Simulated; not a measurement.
## Run report: Yb3Si5, single-point calculation

- system: Yb3Si5 (P-62m, 8 atoms in the cell)
- method: DFT, PBE, plane waves, PAW, no spin polarisation

The structure derives from a Materials Project entry.

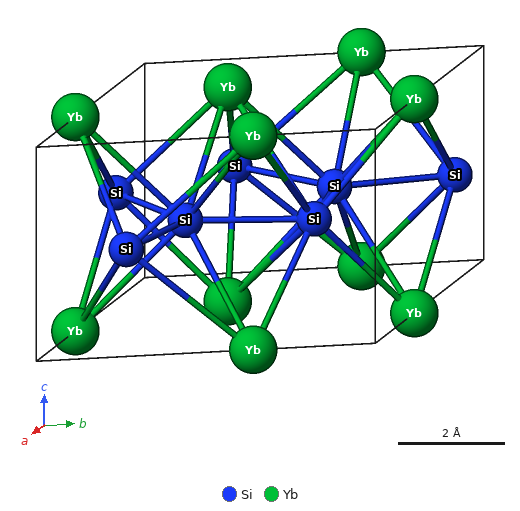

Figure 1. The structure as given in the input (ball-and-stick view of the cell of the calculation, seen slightly off an axis).

**Input file**
```yaml
crystal:
  lattice:
    - [6.5496464484, 0.0, 0.0]
    - [-3.2748232242, 5.6721602102, 0.0]
    - [0.0, 0.0, 4.1874077424]
  atoms:
    - { symbol: Si, position: [0.6666666667, 0.3333333333, 0.5] }
    - { symbol: Si, position: [0.3333333333, 0.6666666667, 0.5] }
    - { symbol: Si, position: [0.0, 0.2653891047, 0.5] }
    - { symbol: Si, position: [0.2653891047, 0.0, 0.5] }
    - { symbol: Si, position: [0.7346108953, 0.7346108953, 0.5] }
    - { symbol: Yb, position: [0.0, 0.6398034182, 0.0] }
    - { symbol: Yb, position: [0.3601965818, 0.3601965818, 0.0] }
    - { symbol: Yb, position: [0.6398034182, 0.0, 0.0] }
basis:
  ecutwfc: 420
kpoints:
  mp_grid: { grid: [6, 6, 8] }
hamiltonian:
  xc: pbe
scf:
  occupations: { method: gaussian, width: 0.1 }
  mixing: { algorithm: broyden, beta: 0.05, ndim: 8 }
output:
  forces: true
  eigenvalues: true
  stress: true
```

Run as:
```bash
dft run input.yaml --threads 4 --pin off --max-ram 10240MiB --backend cpu --events-out ev --progress --plain --runs-dir out
```

**Log**
```
Engine: dft, x86_64-unknown-linux-gnu
Pseudopotentials: kind: paw
Pseudopotential: Si, paw, valence charge 4, recommended cutoff 420 eV (normal), Si.paw
Pseudopotential: Yb, paw, valence charge 24, recommended cutoff 420 eV (normal), Yb.paw
Functional definition: PBE
  parameter kappa = 0.804
  parameter beta = 0.06672455060314922
  exchange = pbe_x(kappa = kappa, mu = beta*pi^2/3)
  correlation = pbe_c(beta = beta)
Crystal: 8 atoms, lattice volume = 155.565 Å³
Basis set: ecut = 420 eV, 2989 PW (Γ), exchange–correlation on 90×90×60 points (8 copies of the dense FFT grid, shifted against one another)
Bands: 56, of which v1, the nominal top of the filled ones, is band 46 counted from 1 (45 counted from 0)
Symmetry: 12 space group operations
Space group: P-62m (ITA 189), of the structure as read, at distance tolerance 5.4e-5 Å
k-points: 35 of 288 (time reversal used)
Non-local potential: Si, projectors of the file, l = 0: 2, l = 1: 2, l = 2: 2
Non-local potential: Yb, projectors of the file, l = 0: 3, l = 1: 2, l = 2: 2, l = 3: 3
PAW form: soft (Blöchl's): semilocal exchange-correlation on the pseudo side does not see the compensation charge
PAW one-centre angular grid: Si, 110 points (default); XC on 64 Gauss nodes
PAW one-centre angular grid: Yb, 590 points (default); XC on 64 Gauss nodes
Initial density: superposition of atomic densities (neutral atoms: chi_scale 0, normalization atom), corrected by the library's trained network
Initial wavefunctions: pseudopotential atomic-orbital guess
Functional: x = pbe(κ = 0.804, μ = 0.2195149727645171), c = pbe(β = 0.06672455060314922)
SCF iter   1: F=—  HF=-44568.359502 eV  |F-HF|=—  |Δ(HF+E_count)|=         —  Δρ=1.48e-2  dr2=3.09e-1  ethr=1.77e-3  ⟨swp⟩=8.4  Hψ=9542  notcnv=0  defer=8
preconditioner: auto → Kerker (q_TF=auto, 2.500 Å⁻¹)  [metal: Δε(μ)=0.029 eV  Ē_g=9.141 eV  σ=0.100 eV  W_gap=0.16  n_scr=44 (ndim 8)  ℏωp=27.6 eV  f_vac=0.000  D(μ)=5.64/eV (n_scr^D=44)]
SCF iter   2: F=—  HF=-44568.342945 eV  |F-HF|=—  |Δ(HF+E_count)|=   1.66e-2  Δρ=7.81e-3  dr2=8.73e-2  ethr=3.36e-4  ⟨swp⟩=1.9  Hψ=3076  notcnv=0  defer=12  κ⁻¹=1.0e0(r=1)
SCF iter   3: F=—  HF=-44568.337776 eV  |F-HF|=—  |Δ(HF+E_count)|=   5.17e-3  Δρ=2.32e-3  dr2=8.00e-3  ethr=9.49e-5  ⟨swp⟩=1.7  Hψ=2186  notcnv=0  defer=12  κ⁻¹=7.1e-4(r=2)
SCF iter   4: F=—  HF=-44568.336923 eV  |F-HF|=—  |Δ(HF+E_count)|=   8.53e-4  Δρ=1.67e-3  dr2=3.66e-3  ethr=8.70e-6  ⟨swp⟩=2.2  Hψ=3022  notcnv=0  defer=12  κ⁻¹=2.6e-4(r=3)
SCF iter   5: F=—  HF=-44568.334389 eV  |F-HF|=—  |Δ(HF+E_count)|=   2.53e-3  Δρ=7.10e-4  dr2=8.27e-4  ethr=3.98e-6  ⟨swp⟩=2.0  Hψ=3293  notcnv=0  defer=12  κ⁻¹=7.4e-6(r=4)
SCF iter   6: F=—  HF=-44568.335004 eV  |F-HF|=—  |Δ(HF+E_count)|=   6.15e-4  Δρ=2.90e-3  dr2=1.03e-2  ethr=8.99e-7  ⟨swp⟩=2.0  Hψ=3495  notcnv=0  defer=12  κ⁻¹=6.1e-6(r=5)
SCF iter   7: F=—  HF=-44568.335039 eV  |F-HF|=—  |Δ(HF+E_count)|=   3.55e-5  Δρ=2.54e-4  dr2=5.81e-5  ethr=8.99e-7  ⟨swp⟩=3.2  Hψ=4012  notcnv=0  defer=12  κ⁻¹=1.8e-6(r=6)
SCF iter   8: F=—  HF=-44568.335069 eV  |F-HF|=—  |Δ(HF+E_count)|=   2.94e-5  Δρ=2.63e-4  dr2=6.11e-5  ethr=6.32e-8  ⟨swp⟩=2.2  Hψ=3366  notcnv=0  defer=12  κ⁻¹=7.8e-7(r=7)
SCF iter   9: F=—  HF=-44568.334785 eV  |F-HF|=—  |Δ(HF+E_count)|=   2.83e-4  Δρ=1.82e-4  dr2=6.24e-5  ethr=6.32e-8  ⟨swp⟩=3.1  Hψ=3952  notcnv=0  defer=12  κ⁻¹=5.8e-8(r=8)
SCF iter  10: F=—  HF=-44568.334797 eV  |F-HF|=—  |Δ(HF+E_count)|=   1.20e-5  Δρ=1.19e-4  dr2=2.35e-5  ethr=6.32e-8  ⟨swp⟩=1.0  Hψ=1830  notcnv=0  defer=12  κ⁻¹=9.8e-8(r=8)
SCF iter  11: F=—  HF=-44568.334766 eV  |F-HF|=—  |Δ(HF+E_count)|=   3.15e-5  Δρ=1.06e-4  dr2=1.85e-5  ethr=2.56e-8  ⟨swp⟩=3.1  Hψ=4076  notcnv=0  defer=12  κ⁻¹=6.3e-8(r=8)
SCF iter  12: F=—  HF=-44568.334802 eV  |F-HF|=—  |Δ(HF+E_count)|=   3.60e-5  Δρ=2.40e-4  dr2=7.38e-5  ethr=2.01e-8  ⟨swp⟩=2.1  Hψ=3455  notcnv=0  defer=12  κ⁻¹=1.1e-7(r=8)
SCF iter  13: F=—  HF=-44568.334769 eV  |F-HF|=—  |Δ(HF+E_count)|=   3.24e-5  Δρ=1.10e-4  dr2=1.66e-5  ethr=2.01e-8  ⟨swp⟩=2.0  Hψ=3453  notcnv=0  defer=12  κ⁻¹=1.5e-8(r=8)
SCF iter  14: F=—  HF=-44568.334780 eV  |F-HF|=—  |Δ(HF+E_count)|=   1.09e-5  Δρ=5.58e-5  dr2=5.44e-6  ethr=1.80e-8  ⟨swp⟩=2.0  Hψ=2623  notcnv=0  defer=12  κ⁻¹=1.5e-7(r=8)
SCF iter  15: F=—  HF=-44568.334772 eV  |F-HF|=—  |Δ(HF+E_count)|=   7.95e-6  Δρ=5.07e-5  dr2=4.40e-6  ethr=5.92e-9  ⟨swp⟩=2.0  Hψ=2979  notcnv=0  defer=12  κ⁻¹=7.6e-6(r=8)
SCF iter  16: F=—  HF=-44568.334763 eV  |F-HF|=—  |Δ(HF+E_count)|=   9.31e-6  Δρ=1.67e-5  dr2=3.77e-7  ethr=4.78e-9  ⟨swp⟩=3.2  Hψ=4558  notcnv=0  defer=12  κ⁻¹=7.4e-7(r=8)
SCF iter  17: F=—  HF=-44568.334763 eV  |F-HF|=—  |Δ(HF+E_count)|=   7.87e-8  Δρ=1.53e-5  dr2=3.25e-7  ethr=4.10e-10  ⟨swp⟩=1.7  Hψ=2360  notcnv=0  defer=12  κ⁻¹=7.1e-8(r=8)
SCF iter  18: F=—  HF=-44568.334763 eV  |F-HF|=—  |Δ(HF+E_count)|=   2.53e-7  Δρ=1.78e-5  dr2=3.82e-7  ethr=3.53e-10  ⟨swp⟩=2.0  Hψ=3451  notcnv=0  defer=12  κ⁻¹=1.8e-6(r=8)
SCF iter  19: F=—  HF=-44568.334763 eV  |F-HF|=—  |Δ(HF+E_count)|=   1.45e-8  Δρ=5.97e-6  dr2=5.44e-8  ethr=1.09e-10  ⟨swp⟩=11.5  Hψ=11830  notcnv=0  κ⁻¹=1.0e-6(r=8)
SCF iter  20: F=-44568.334763 eV  HF=-44568.334763 eV  |F-HF|=3.27e-8  |Δ(HF+E_count)|=   3.99e-8  Δρ=3.97e-6  dr2=1.96e-8  ethr=5.91e-11  ⟨swp⟩=5.1  Hψ=7805  notcnv=0
SCF 1 converged in 20 iterations: F = -44568.334763 eV  dr2 = 1.96e-8
  greatest PAW one-centre occupation: 0.997 electrons in one spin orbital (limit 2), on the Yb atom at site 5 (counted from 0), in its partial waves of l = 0
```

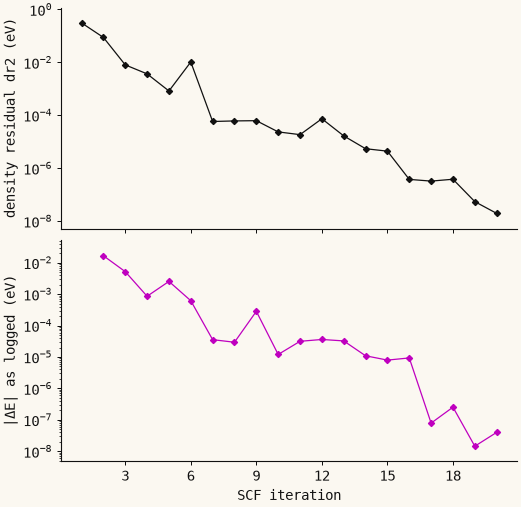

Figure 2. Convergence of the self-consistent field: density residual dr2 and size of the energy change against the SCF iteration. The residual falls unevenly and jumps up by a factor of two or more 2 times on the way down.

```
SCF converged after 20 iterations
Stability not checked: this state was not tested for a lower state beside it, because the mixer in use, unlike msr1, does not test its closes by its own steps (another_mixer; see scf.mixing.algorithm and scf.lower_state_search)
Free energy (F): -44568.334763 eV
Harris-Foulkes:  -44568.334763 eV  (|F-HF|=3.27e-8)
Internal energy: -44568.300952 eV  (E = F + TS)
E sigma→0 (E₀):  -44568.317857 eV
Entropy (-TS):   -0.033811 eV (-4.226 meV/atom)
Fermi energy:    11.868601 eV
--- Per-component energies (eV) ---
  E_band       = 232.499214
  E_kinetic    = 1292.534544
  E_local      = -19597.009651  (includes V_loc(G=0)·N_el)
  E_nonlocal   = 1731.098727
  E_hartree    = 8644.588716
  E_xc         = -780.652951
  E_vxc        = -863.480217  (∫ρ·V_xc dr)
  E_paw        = -24598.738655  (= ΣΔE_a)
  E_vpaw       = 380.159056  (= ΣTr[D̂ρ^β])
  E_aug_tail   = 0.000041  (compensation charges beyond the density's cutoff)
  E_ewald      = -11260.121724
  E_smearing   = -0.033811  (= −TS)
  E_closure    = 0.000000  (closes the sum)
  Σ components = -44568.334763   (vs F -44568.334763, Δ=0.00e0)
--- Forces (eV/Å), atoms counted from 1 ---
  atom   1  Si     0.00000000    -0.00000000     0.00000000
  atom   2  Si    -0.00000000     0.00000000     0.00000000
  atom   3  Si     0.00112812    -0.00195396     0.00000000
  atom   4  Si    -0.00225624    -0.00000000     0.00000000
  atom   5  Si     0.00112812     0.00195396     0.00000000
  atom   6  Yb    -0.00114821     0.00198875     0.00000000
  atom   7  Yb    -0.00114821    -0.00198875     0.00000000
  atom   8  Yb     0.00229641     0.00000000     0.00000000
  max |Σ_I F_I| component: 1.24e-16 eV/Å
--- Stress (GPa, compression-positive) ---
       -0.028337      -0.000000       0.000000
        0.000000      -0.028337       0.000000
        0.000000       0.000000      -0.028921
  P = ⅓ Tr σ = -0.0285 GPa (-0.285 kbar)
--- Band table (eV; the first three rows and the last of 35) ---
  k-point 0: bands = ["-39.2606", "-39.2486", "-39.2486", "-11.6845", "-11.6300", "-11.6104", "-11.6104", "-11.5775", "-11.5775", "-11.5356", "-11.4186", "-11.4186", "0.6832", "4.2438", "4.4841", "4.4841", "6.0774", "6.6994", "6.6994", "10.0757", "10.4136", "10.9520", "10.9520", "11.1259", "11.3656", "11.3826", "11.3826", "11.4058", "11.4226", "11.4283", "11.4283", "11.4532", "11.4532", "11.5118", "11.5281", "11.5281", "11.5370", "11.5370", "11.5489", "11.5489", "11.5873", "11.6151", "11.7044", "11.7110", "11.7110", "11.7266", "11.7266", "12.6598", "13.6004", "14.2318", "14.9644", "14.9644", "15.1001", "15.1001", "16.2312", "16.2687"]
  k-point 1: bands = ["-39.2604", "-39.2484", "-39.2484", "-11.6818", "-11.6452", "-11.6083", "-11.6083", "-11.5884", "-11.5884", "-11.5340", "-11.4176", "-11.4176", "0.8104", "4.2018", "4.4680", "4.4680", "6.0805", "6.8571", "6.8571", "9.1111", "10.3462", "10.8092", "10.8092", "11.3135", "11.3443", "11.3443", "11.3690", "11.4245", "11.4245", "11.4261", "11.4510", "11.4607", "11.4607", "11.5150", "11.5220", "11.5220", "11.5379", "11.5379", "11.5553", "11.5753", "11.5753", "11.6189", "11.6344", "11.6344", "11.9054", "11.9054", "12.2643", "12.4741", "13.8290", "14.5160", "14.5160", "14.6140", "15.3825", "15.3825", "16.2176", "16.2176"]
  k-point 2: bands = ["-39.2600", "-39.2481", "-39.2481", "-11.6815", "-11.6755", "-11.6144", "-11.6144", "-11.6032", "-11.6032", "-11.5302", "-11.4153", "-11.4153", "1.1488", "4.1015", "4.4283", "4.4283", "6.0873", "7.2772", "7.2772", "7.8318", "10.2186", "10.5313", "10.5313", "11.2066", "11.3012", "11.3012", "11.4162", "11.4350", "11.4468", "11.4468", "11.4666", "11.4731", "11.4731", "11.5100", "11.5115", "11.5115", "11.5243", "11.5342", "11.5342", "11.5576", "11.5576", "11.5911", "11.5911", "11.6207", "11.8893", "12.2801", "12.2801", "13.7128", "13.7588", "13.7588", "14.1282", "15.3237", "15.3237", "15.5787", "16.2342", "16.2342"]
  k-point 34: bands = ["-39.2530", "-39.2530", "-39.2485", "-11.6855", "-11.6855", "-11.6627", "-11.6351", "-11.6351", "-11.5658", "-11.4656", "-11.4541", "-11.4541", "2.5009", "2.5009", "3.3171", "6.5923", "6.5923", "8.0675", "8.0675", "8.1904", "8.7059", "9.1538", "10.5214", "10.5214", "10.8276", "10.8276", "11.3270", "11.3270", "11.4128", "11.4634", "11.4634", "11.4877", "11.4982", "11.4992", "11.5079", "11.5079", "11.5166", "11.5166", "11.5394", "11.5440", "11.5528", "11.5573", "11.5573", "11.5665", "11.5665", "11.6752", "11.6752", "12.9847", "12.9847", "13.1289", "13.9877", "15.6671", "16.2554", "16.2554", "16.5166", "16.8881"]
```

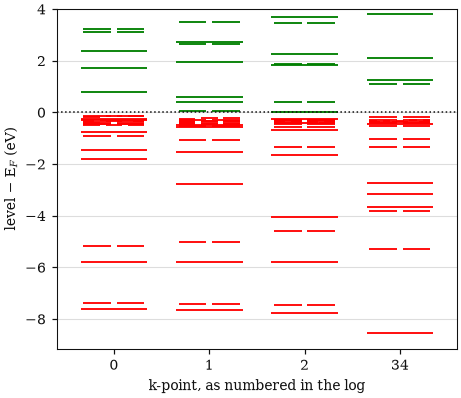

Figure 3. Kohn–Sham levels near the Fermi level (dotted) at the few k-points that the log prints; levels within 0.02 eV of each other stand side by side. The system is metallic on the full mesh.

**Results in brief**

```json
{"quantity": "outcome", "value": "converged"}
{"quantity": "space group (tolerance 0.01 Å)", "value": "P-62m (189)"}
{"quantity": "electrons treated", "value": "92"}
{"quantity": "free energy", "value": "−44568.3348 eV"}
{"quantity": "Fermi energy", "value": "11.869 eV"}
{"quantity": "gap on the k-point mesh", "value": "none (metallic)"}
{"quantity": "pressure", "value": "−0.03 GPa"}
{"quantity": "largest force (length of the vector)", "value": "0.002 eV/Å"}
{"quantity": "hardware", "value": "4 threads of AMD EPYC (Zen 5), 16 GiB of memory available, shared host"}
{"quantity": "wall time", "value": "5.3 s (CPU time 20 s)"}
{"quantity": "peak memory", "value": "0.63 GiB"}
```

**Remarks**

Settings chosen away from the usual ones: scf.mixing.algorithm set to broyden; scf.mixing.beta set to 0.05; scf.mixing.ndim set to 8.
